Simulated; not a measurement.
# MgS: one atom moved over a plane

The task, for MgS: map the energy of atom 1 (Mg) over a plane.

Method: DFT PBE, scalar-relativistic, plane waves, PAW.

### Step 1. The structure to begin with

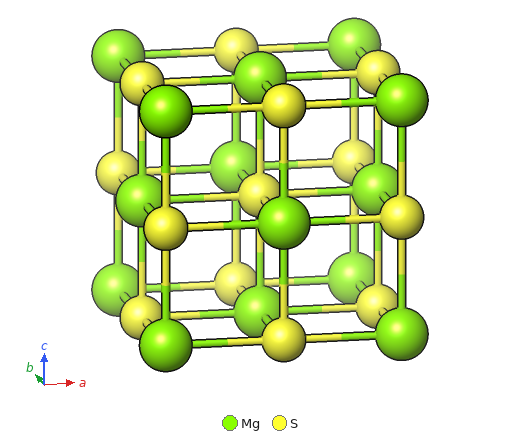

The starting structure, seen slightly off an axis (magnesium green, sulfur yellow). Atoms on the faces are drawn again on the opposite ones. The cell drawn here is the conventional one.

Coordinates:

```cif
data_structure
_symmetry_space_group_name_H-M 'P 1'
_symmetry_Int_Tables_number 1
_cell_length_a 3.6793
_cell_length_b 3.6793
_cell_length_c 3.6793
_cell_angle_alpha 60.000
_cell_angle_beta 60.000
_cell_angle_gamma 60.000
_cell_volume 35.22
loop_
_atom_site_label
_atom_site_type_symbol
_atom_site_fract_x
_atom_site_fract_y
_atom_site_fract_z
_atom_site_occupancy
Mg1 Mg 0.00000 0.00000 0.00000 1
S1 S 0.50000 0.50000 0.50000 1
```

The cell is taken as given, not relaxed at this level.

### Step 2. Setting up one atom moved over a plane

Atom 1 (Mg) is moved by p along (1.000, 0.000, 0.000) and q along (0.000, 0.000, 1.000) (Å), all else fixed; its images in the other cells move with it. Points alike by symmetry are run once.

### Step 3. p = -0.600, q = -0.600

input.yaml reads:

```yaml
crystal:
  lattice:
    - [0.0, 2.60165, 2.60165]
    - [2.60165, 0.0, 2.60165]
    - [2.60165, 2.60165, 0.0]
  atoms:
    - { symbol: Mg, position: [0.0, -0.2306228739, 0.0] }
    - { symbol: S, position: [0.5, 0.5, 0.5] }
basis:
  ecutwfc: 420
kpoints:
  mp_grid: { grid: [8, 8, 8] }
hamiltonian:
  xc: pbe
scf:
  occupations: { method: gaussian, width: 0.05 }
output:
  forces: true
  stress: true
  eigenvalues: true
```

Run with:

```bash
$ dft run input.yaml --threads 1 --pin off --max-ram 2560MiB --backend cpu --events-out ev --progress --plain --runs-dir out
```

What it wrote:

```text
Warning: RAYON_NUM_THREADS=1 ignored (pool sized by the plan → 1); use --threads N
Engine: dft, aarch64-unknown-linux-gnu
Pseudopotentials: kind: paw
Pseudopotential: Mg, paw, valence charge 10, recommended cutoff 420 eV (normal), Mg.paw
Pseudopotential: S, paw, valence charge 6, recommended cutoff 420 eV (normal), S.paw
Functional definition: PBE
  parameter kappa = 0.804
  parameter beta = 0.06672455060314922
  exchange = pbe_x(kappa = kappa, mu = beta*pi^2/3)
  correlation = pbe_c(beta = beta)
Crystal: 2 atoms, lattice volume = 35.219 Å³
Basis set: ecut = 420 eV, 701 PW (Γ), exchange–correlation on 50×50×50 points (8 copies of the dense FFT grid, shifted against one another)
Bands: 12, of which v1, the nominal top of the filled ones, is band 8 counted from 1 (7 counted from 0)
Symmetry: 4 space group operations
Space group: Imm2 (ITA 44), of the structure as read, at distance tolerance 3.3e-5 Å
k-points: 95 of 512 (time reversal used)
Non-local potential: Mg, projectors of the file, l = 0: 3, l = 1: 2, l = 2: 1
Non-local potential: S, projectors of the file, l = 0: 2, l = 1: 2, l = 2: 2
PAW form: soft (Blöchl's): semilocal exchange-correlation on the pseudo side does not see the compensation charge
PAW one-centre angular grid: Mg, 110 points (default); XC on 64 Gauss nodes
PAW one-centre angular grid: S, 110 points (default); XC on 64 Gauss nodes
Initial density: superposition of atomic densities (neutral atoms: chi_scale 0, normalization atom), corrected by the library's trained network
Initial wavefunctions: pseudopotential atomic-orbital guess
Functional: x = pbe(κ = 0.804, μ = 0.2195149727645171), c = pbe(β = 0.06672455060314922)
SCF iter   1: F=—  HF=-2827.348925 eV  |F-HF|=—  |Δ(HF+E_count)|=         —  Δρ=1.15e-3  dr2=3.72e-4  ethr=1.77e-3  ⟨swp⟩=5.3  Hψ=7159  notcnv=0
preconditioner: auto → none  [insulator: Δε(μ)=2.910 eV  Ē_g=11.905 eV  σ=0.050 eV  W_gap=1.00  n_scr=8 (ndim 8)  ℏωp=17.7 eV  f_vac=0.000  D(μ)=0.00/eV (n_scr^D=0)  ε∞_Penn≈3.2]
SCF iter   2: F=—  HF=-2827.347326 eV  |F-HF|=—  |Δ(HF+E_count)|=   1.60e-3  Δρ=5.61e-4  dr2=9.01e-5  ethr=2.33e-6  ⟨swp⟩=2.1  Hψ=2596  notcnv=0
SCF iter   3: F=—  HF=-2827.347245 eV  |F-HF|=—  |Δ(HF+E_count)|=   8.10e-5  Δρ=1.96e-4  dr2=7.63e-6  ethr=5.63e-7  ⟨swp⟩=2.0  Hψ=1900  notcnv=0
SCF iter   4: F=—  HF=-2827.347245 eV  |F-HF|=—  |Δ(HF+E_count)|=   7.13e-7  Δρ=7.19e-5  dr2=8.81e-7  ethr=4.77e-8  ⟨swp⟩=2.0  Hψ=1793  notcnv=0
iter 5 did not close the SCF: its close was put off for the readings that it lacked (scf_convergence_deferred on its scf_iter line)
SCF iter   5: F=-2827.347245 eV  HF=-2827.347245 eV  |F-HF|=1.46e-8  |Δ(HF+E_count)|=   2.00e-7  Δρ=9.62e-6  dr2=3.99e-8  ethr=5.51e-9  ⟨swp⟩=2.0  Hψ=1832  notcnv=0
SCF iter   6: F=-2827.347245 eV  HF=-2827.347245 eV  |F-HF|=1.11e-9  |Δ(HF+E_count)|=  2.66e-10  Δρ=2.45e-6  dr2=1.34e-9  ethr=2.50e-10  ⟨swp⟩=2.1  Hψ=3800  notcnv=0
SCF 1 converged in 6 iterations: F = -2827.347245 eV  dr2 = 1.34e-9
SCF converged after 6 iterations
Free energy (F): -2827.347245 eV
Harris-Foulkes:  -2827.347245 eV  (|F-HF|=1.11e-9)
Internal energy: -2827.347245 eV  (E = F + TS)
E sigma→0 (E₀):  -2827.347245 eV
Fermi energy:    7.759376 eV
--- Per-component energies (eV) ---
  E_band       = -330.921724
  E_kinetic    = 189.589483
  E_local      = -1734.481451  (includes V_loc(G=0)·N_el)
  E_nonlocal   = 124.391565
  E_hartree    = 624.881532
  E_xc         = -129.406297
  E_vxc        = -129.184226  (∫ρ·V_xc dr)
  E_paw        = -892.000156  (= ΣΔE_a)
  E_vpaw       = -31.000599  (= ΣTr[D̂ρ^β])
  E_aug_tail   = -0.000003  (compensation charges beyond the density's cutoff)
  E_ewald      = -1010.321919
  E_smearing   = -0.000000  (= −TS)
  E_closure    = 0.000000  (closes the sum)
  Σ components = -2827.347245   (vs F -2827.347245, Δ=0.00e0)
--- Forces (eV/Å), atoms counted from 1 ---
  atom   1  Mg     2.70875537     0.00000000     2.70875537
  atom   2  S     -2.70876616     0.00000000    -2.70876616
  max |Σ_I F_I| component: 1.08e-5 eV/Å
--- Stress (GPa, compression-positive) ---
       37.238273       0.000000     -17.698833
        0.000000      -2.232479       0.000000
      -17.698833       0.000000      37.238273
  P = ⅓ Tr σ = 24.0814 GPa (240.814 kbar)
--- Band table (eV; the first three rows and the last of 95) ---
  k-point 0: bands = ["-68.0187", "-34.8059", "-34.7648", "-34.7583", "-6.4956", "5.4010", "6.2678", "6.3057", "9.8442", "13.9591", "14.4917", "14.6785"]
  k-point 1: bands = ["-68.0187", "-34.8060", "-34.7660", "-34.7587", "-6.3473", "4.7064", "6.0092", "6.2393", "10.5285", "13.5227", "14.6290", "14.9851"]
  k-point 2: bands = ["-68.0185", "-34.8063", "-34.7693", "-34.7595", "-5.9489", "3.2164", "5.7505", "6.0971", "11.0101", "13.6568", "14.6527", "15.0168"]
  k-point 94: bands = ["-68.0183", "-34.8088", "-34.7676", "-34.7647", "-4.9384", "2.2014", "4.0356", "4.7875", "9.2961", "10.8354", "18.3313", "19.2221"]
```

It took 3.1 s on 1 thread of Arm Neoverse V2, shared host; peak memory 0.31 GiB.

### Step 4. At p = -0.600, q = 0.000

Edit input.yaml of step 3 so:

```diff
@@ -6,3 +6,3 @@
   atoms:
-    - { symbol: Mg, position: [0.0, -0.2306228739, 0.0] }
+    - { symbol: Mg, position: [0.115311437, -0.115311437, -0.115311437] }
     - { symbol: S, position: [0.5, 0.5, 0.5] }
```

Run with:

```bash
$ dft run input.yaml --threads 1 --pin off --max-ram 2560MiB --backend cpu --events-out ev --progress --plain --runs-dir out
```

What it wrote:

```text
[... 31 lines left out ...]
SCF 1 converged in 6 iterations: F = -2827.631109 eV  dr2 = 1.01e-8
SCF converged after 6 iterations
Free energy (F): -2827.631109 eV
Harris-Foulkes:  -2827.631109 eV  (|F-HF|=7.06e-9)
Internal energy: -2827.631109 eV  (E = F + TS)
E sigma→0 (E₀):  -2827.631109 eV
Fermi energy:    7.735839 eV
--- Per-component energies (eV) ---
  E_band       = -331.399187
  E_kinetic    = 188.152759
  E_local      = -1710.003903  (includes V_loc(G=0)·N_el)
  E_nonlocal   = 124.158738
  E_hartree    = 613.318039
  E_xc         = -128.827031
  E_vxc        = -128.431316  (∫ρ·V_xc dr)
  E_paw        = -892.374443  (= ΣΔE_a)
  E_vpaw       = -31.910819  (= ΣTr[D̂ρ^β])
  E_aug_tail   = -0.000001  (compensation charges beyond the density's cutoff)
  E_ewald      = -1022.055267
  E_smearing   = -0.000000  (= −TS)
  E_closure    = -0.000000  (closes the sum)
  Σ components = -2827.631109   (vs F -2827.631109, Δ=0.00e0)
--- Forces (eV/Å), atoms counted from 1 ---
  atom   1  Mg     5.96961526     0.00000000    -0.00000000
  atom   2  S     -5.96962310     0.00000000     0.00000000
  max |Σ_I F_I| component: 7.84e-6 eV/Å
--- Stress (GPa, compression-positive) ---
       53.653046       0.000000       0.000000
        0.000000      -1.067154       0.000000
        0.000000       0.000000      -1.067154
  P = ⅓ Tr σ = 17.1729 GPa (171.729 kbar)
--- Band table (eV; the first three rows and the last of 59) ---
  k-point 0: bands = ["-68.1713", "-34.9686", "-34.9063", "-34.9063", "-6.3954", "5.9188", "6.2767", "6.2767", "9.9367", "14.1149", "14.1149", "14.6799"]
  k-point 1: bands = ["-68.1713", "-34.9691", "-34.9069", "-34.9064", "-6.2490", "5.1290", "6.0181", "6.1868", "10.6981", "13.7093", "14.3623", "14.8812"]
  k-point 2: bands = ["-68.1711", "-34.9705", "-34.9086", "-34.9068", "-5.8555", "3.4935", "5.8061", "5.9898", "11.2106", "13.9718", "14.1691", "14.8549"]
  k-point 58: bands = ["-68.1709", "-34.9719", "-34.9106", "-34.9106", "-4.7509", "3.1464", "3.1464", "3.9621", "10.9591", "14.0725", "14.0725", "15.8950"]
```

Run time: 2 s. Hardware: 1 thread of Arm Neoverse V2, shared host; peak memory 0.28 GiB.

### Step 5. p = -0.600, q = -0.300

Edit input.yaml of step 4 so:

```diff
@@ -6,3 +6,3 @@
   atoms:
-    - { symbol: Mg, position: [0.115311437, -0.115311437, -0.115311437] }
+    - { symbol: Mg, position: [0.0576557185, -0.1729671555, -0.0576557185] }
     - { symbol: S, position: [0.5, 0.5, 0.5] }
```

Run with:

```bash
$ dft run input.yaml --threads 1 --pin off --max-ram 2560MiB --backend cpu --events-out ev --progress --plain --runs-dir out
```

What it wrote:

```text
Warning: RAYON_NUM_THREADS=1 ignored (pool sized by the plan → 1); use --threads N
[... 9 set-up lines as earlier in the session ...]
Crystal: 2 atoms, lattice volume = 35.219 Å³
Basis set: ecut = 420 eV, 701 PW (Γ), exchange–correlation on 50×50×50 points (8 copies of the dense FFT grid, shifted against one another)
Bands: 12, of which v1, the nominal top of the filled ones, is band 8 counted from 1 (7 counted from 0)
Symmetry: 2 space group operations
Space group: Cm (ITA 8), of the structure as read, at distance tolerance 3.3e-5 Å
k-points: 150 of 512 (time reversal used)
[... 8 set-up lines as earlier in the session ...]
SCF iter   1: F=—  HF=-2827.658152 eV  |F-HF|=—  |Δ(HF+E_count)|=         —  Δρ=9.65e-4  dr2=1.96e-4  ethr=1.77e-3  ⟨swp⟩=5.6  Hψ=11164  notcnv=0
preconditioner: auto → none  [insulator: Δε(μ)=2.902 eV  Ē_g=11.848 eV  σ=0.050 eV  W_gap=1.00  n_scr=8 (ndim 8)  ℏωp=17.7 eV  f_vac=0.000  D(μ)=0.00/eV (n_scr^D=0)  ε∞_Penn≈3.2]
SCF iter   2: F=—  HF=-2827.656504 eV  |F-HF|=—  |Δ(HF+E_count)|=   1.65e-3  Δρ=5.35e-4  dr2=8.39e-5  ethr=1.22e-6  ⟨swp⟩=2.4  Hψ=4175  notcnv=0
SCF iter   3: F=—  HF=-2827.656418 eV  |F-HF|=—  |Δ(HF+E_count)|=   8.59e-5  Δρ=1.73e-4  dr2=6.17e-6  ethr=5.24e-7  ⟨swp⟩=2.4  Hψ=2632  notcnv=0
SCF iter   4: F=—  HF=-2827.656428 eV  |F-HF|=—  |Δ(HF+E_count)|=   1.06e-5  Δρ=5.89e-5  dr2=6.68e-7  ethr=3.86e-8  ⟨swp⟩=2.2  Hψ=2854  notcnv=0
SCF iter   5: F=—  HF=-2827.656428 eV  |F-HF|=—  |Δ(HF+E_count)|=   9.07e-8  Δρ=2.64e-5  dr2=2.12e-7  ethr=4.18e-9  ⟨swp⟩=2.3  Hψ=2877  notcnv=0
SCF iter   6: F=-2827.656428 eV  HF=-2827.656428 eV  |F-HF|=6.23e-9  |Δ(HF+E_count)|=   7.06e-8  Δρ=5.38e-6  dr2=8.16e-9  ethr=6.25e-10  ⟨swp⟩=5.3  Hψ=7003  notcnv=0
SCF 1 converged in 6 iterations: F = -2827.656428 eV  dr2 = 8.16e-9
SCF converged after 6 iterations
Free energy (F): -2827.656428 eV
Harris-Foulkes:  -2827.656428 eV  (|F-HF|=6.23e-9)
Internal energy: -2827.656428 eV  (E = F + TS)
E sigma→0 (E₀):  -2827.656428 eV
Fermi energy:    7.745909 eV
--- Per-component energies (eV) ---
  E_band       = -331.137851
  E_kinetic    = 188.436138
  E_local      = -1715.220136  (includes V_loc(G=0)·N_el)
  E_nonlocal   = 124.174238
  E_hartree    = 615.900551
  E_xc         = -128.951803
  E_vxc        = -128.595430  (∫ρ·V_xc dr)
  E_paw        = -892.300832  (= ΣΔE_a)
  E_vpaw       = -31.732745  (= ΣTr[D̂ρ^β])
  E_aug_tail   = -0.000002  (compensation charges beyond the density's cutoff)
  E_ewald      = -1019.694582
  E_smearing   = -0.000000  (= −TS)
  E_closure    = -0.000000  (closes the sum)
  Σ components = -2827.656428   (vs F -2827.656428, Δ=0.00e0)
--- Forces (eV/Å), atoms counted from 1 ---
  atom   1  Mg     5.16306023     0.00000000     0.03974086
  atom   2  S     -5.16306942     0.00000000    -0.03974741
  max |Σ_I F_I| component: 9.19e-6 eV/Å
--- Stress (GPa, compression-positive) ---
       48.453429       0.000000      -7.780488
        0.000000      -1.434528       0.000000
       -7.780482       0.000000       7.594243
  P = ⅓ Tr σ = 18.2044 GPa (182.044 kbar)
--- Band table (eV; the first three rows and the last of 150) ---
  k-point 0: bands = ["-68.1137", "-34.9082", "-34.8524", "-34.8479", "-6.4200", "5.7469", "6.2870", "6.2946", "9.9244", "14.0833", "14.2189", "14.6678"]
  k-point 1: bands = ["-68.1136", "-34.9085", "-34.8528", "-34.8487", "-6.2723", "4.9512", "6.0615", "6.2323", "10.6382", "13.6304", "14.4758", "14.9497"]
  k-point 2: bands = ["-68.1135", "-34.9095", "-34.8542", "-34.8501", "-5.8749", "3.3654", "5.8386", "6.0582", "11.1081", "13.8306", "14.4412", "14.9688"]
  k-point 149: bands = ["-68.1132", "-34.9113", "-34.8549", "-34.8548", "-4.8199", "2.1494", "4.5547", "4.6780", "9.1972", "10.5826", "18.2635", "19.1843"]
```

Run time: 4.8 s. Hardware: 1 thread of Arm Neoverse V2, shared host; peak memory 0.34 GiB.

### Step 6. At p = -0.300, q = 0.000

Edit input.yaml of step 5 so:

```diff
@@ -6,3 +6,3 @@
   atoms:
-    - { symbol: Mg, position: [0.0576557185, -0.1729671555, -0.0576557185] }
+    - { symbol: Mg, position: [0.0576557185, -0.0576557185, -0.0576557185] }
     - { symbol: S, position: [0.5, 0.5, 0.5] }
```

Run with:

```bash
$ dft run input.yaml --threads 1 --pin off --max-ram 2560MiB --backend cpu --events-out ev --progress --plain --runs-dir out
```

What it wrote:

```text
Warning: RAYON_NUM_THREADS=1 ignored (pool sized by the plan → 1); use --threads N
[... 9 set-up lines as earlier in the session ...]
Crystal: 2 atoms, lattice volume = 35.219 Å³
Basis set: ecut = 420 eV, 701 PW (Γ), exchange–correlation on 50×50×50 points (8 copies of the dense FFT grid, shifted against one another)
Bands: 12, of which v1, the nominal top of the filled ones, is band 8 counted from 1 (7 counted from 0)
Symmetry: 8 space group operations
Space group: I4mm (ITA 107), of the structure as read, at distance tolerance 3.3e-5 Å
k-points: 59 of 512 (time reversal used)
[... 8 set-up lines as earlier in the session ...]
SCF iter   1: F=—  HF=-2828.586162 eV  |F-HF|=—  |Δ(HF+E_count)|=         —  Δρ=5.62e-4  dr2=6.85e-5  ethr=1.77e-3  ⟨swp⟩=6.4  Hψ=4295  notcnv=0
preconditioner: auto → none  [insulator: Δε(μ)=2.808 eV  Ē_g=11.775 eV  σ=0.050 eV  W_gap=1.00  n_scr=8 (ndim 8)  ℏωp=17.7 eV  f_vac=0.000  D(μ)=0.00/eV (n_scr^D=0)  ε∞_Penn≈3.3]
SCF iter   2: F=—  HF=-2828.585619 eV  |F-HF|=—  |Δ(HF+E_count)|=   5.43e-4  Δρ=4.03e-4  dr2=7.25e-5  ethr=4.28e-7  ⟨swp⟩=2.9  Hψ=1755  notcnv=0
SCF iter   3: F=—  HF=-2828.585613 eV  |F-HF|=—  |Δ(HF+E_count)|=   6.10e-6  Δρ=1.39e-4  dr2=5.70e-6  ethr=4.28e-7  ⟨swp⟩=2.0  Hψ=941  notcnv=0
SCF iter   4: F=—  HF=-2828.585618 eV  |F-HF|=—  |Δ(HF+E_count)|=   4.58e-6  Δρ=6.64e-5  dr2=1.66e-6  ethr=3.56e-8  ⟨swp⟩=2.8  Hψ=1130  notcnv=0
SCF iter   5: F=—  HF=-2828.585618 eV  |F-HF|=—  |Δ(HF+E_count)|=   2.80e-7  Δρ=4.17e-5  dr2=8.81e-7  ethr=1.04e-8  ⟨swp⟩=1.8  Hψ=841  notcnv=0
SCF iter   6: F=—  HF=-2828.585618 eV  |F-HF|=—  |Δ(HF+E_count)|=   2.49e-7  Δρ=1.88e-5  dr2=1.85e-7  ethr=5.51e-9  ⟨swp⟩=2.0  Hψ=901  notcnv=0
SCF iter   7: F=-2828.585618 eV  HF=-2828.585618 eV  |F-HF|=1.01e-8  |Δ(HF+E_count)|=   6.27e-8  Δρ=5.11e-6  dr2=1.37e-8  ethr=6.25e-10  ⟨swp⟩=4.0  Hψ=2122  notcnv=0
SCF 1 converged in 7 iterations: F = -2828.585618 eV  dr2 = 1.37e-8
SCF converged after 7 iterations
Free energy (F): -2828.585618 eV
Harris-Foulkes:  -2828.585618 eV  (|F-HF|=1.01e-8)
Internal energy: -2828.585618 eV  (E = F + TS)
E sigma→0 (E₀):  -2828.585618 eV
Fermi energy:    7.778217 eV
--- Per-component energies (eV) ---
  E_band       = -331.502447
  E_kinetic    = 185.934572
  E_local      = -1676.092795  (includes V_loc(G=0)·N_el)
  E_nonlocal   = 123.548014
  E_hartree    = 597.866097
  E_xc         = -128.000479
  E_vxc        = -127.368109  (∫ρ·V_xc dr)
  E_paw        = -892.922056  (= ΣΔE_a)
  E_vpaw       = -33.255941  (= ΣTr[D̂ρ^β])
  E_aug_tail   = -0.000001  (compensation charges beyond the density's cutoff)
  E_ewald      = -1038.918968
  E_smearing   = -0.000000  (= −TS)
  E_closure    = -0.000000  (closes the sum)
  Σ components = -2828.585618   (vs F -2828.585618, Δ=0.00e0)
--- Forces (eV/Å), atoms counted from 1 ---
  atom   1  Mg     1.31789975     0.00000000     0.00000000
  atom   2  S     -1.31792913     0.00000000     0.00000000
  max |Σ_I F_I| component: 2.94e-5 eV/Å
--- Stress (GPa, compression-positive) ---
       12.232094       0.000000       0.000000
        0.000000       0.480479       0.000000
        0.000000       0.000000       0.480479
  P = ⅓ Tr σ = 4.3977 GPa (43.977 kbar)
--- Band table (eV; the first three rows and the last of 59) ---
  k-point 0: bands = ["-68.2622", "-35.0168", "-35.0129", "-35.0129", "-6.3069", "6.2328", "6.3708", "6.3708", "10.0734", "14.2551", "14.2551", "14.4041"]
  k-point 1: bands = ["-68.2622", "-35.0173", "-35.0135", "-35.0130", "-6.1563", "5.2905", "6.1941", "6.2726", "10.8629", "13.9155", "14.5028", "14.6390"]
  k-point 2: bands = ["-68.2621", "-35.0189", "-35.0147", "-35.0134", "-5.7499", "3.5623", "5.9801", "6.0581", "11.3231", "14.1826", "14.1953", "14.6520"]
  k-point 58: bands = ["-68.2618", "-35.0196", "-35.0171", "-35.0171", "-4.6040", "3.1689", "3.1689", "3.9993", "11.3806", "14.2653", "14.2653", "14.9348"]
```

Run time: 2.1 s. Hardware: 1 thread of Arm Neoverse V2, shared host; peak memory 0.28 GiB.

(Continued in part 2 of 2.)
